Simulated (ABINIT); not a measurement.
# Bands of WN₂ along high-symmetry lines

WN₂ (space group P6̄m2, No. 187), with a = 2.916 Å and c = 3.901 Å. These bands were computed with LDA in ABINIT (a plane-wave cutoff of 980 eV). Dots are the computed points. Zero is the top of the valence band.

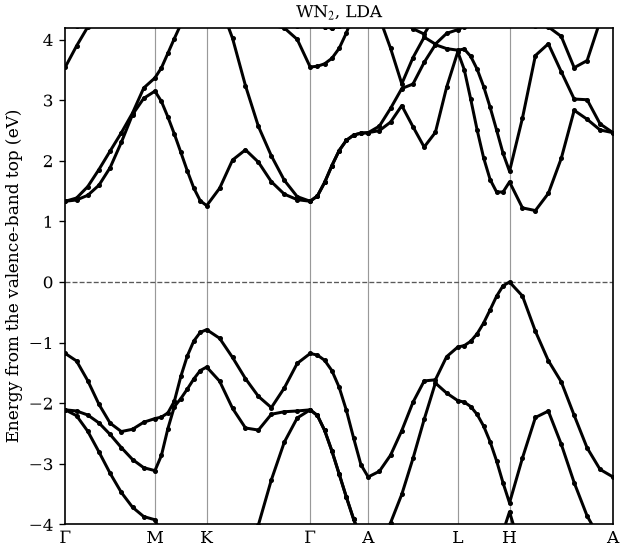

Along this path the valence-band top lies at H and the conduction-band bottom between H and A (about 25 % of the way from H). The gap between them is 1.18 eV and indirect; the smallest vertical gap is 1.45 eV, between H and A (about 12 % of the way from H). LDA as a rule gives too small a gap, so the measured one is probably larger. No spin–orbit coupling is included, which for W changes the bands noticeably. The structure is taken as given: this run doesn't tell whether it is the form that the compound takes at room conditions.

```
point  highest filled (eV)  lowest empty (eV)  difference (eV)
    Γ                −1.18               1.33             2.51
    M                −2.25               3.15             5.40
    K                −0.79               1.26             2.05
    A                −3.22               2.46             5.68
    L                −1.07               3.80             4.87
    H                 0.00               1.65             1.65
```

Wall times in the study that this comes from, which may hold more runs than are used here (ABINIT, LDA, WN2, 3 atoms, cutoff 36 Ha), all on 1 thread of Arm Neoverse V1, shared host:

| run | k-mesh | wall time |
| --- | --- | --- |
| SCF | 9×9×6 | 53 s |
| bands | – | 42 s |

Each time is that of one step. Some steps read the files of earlier runs, which need not all be listed here.
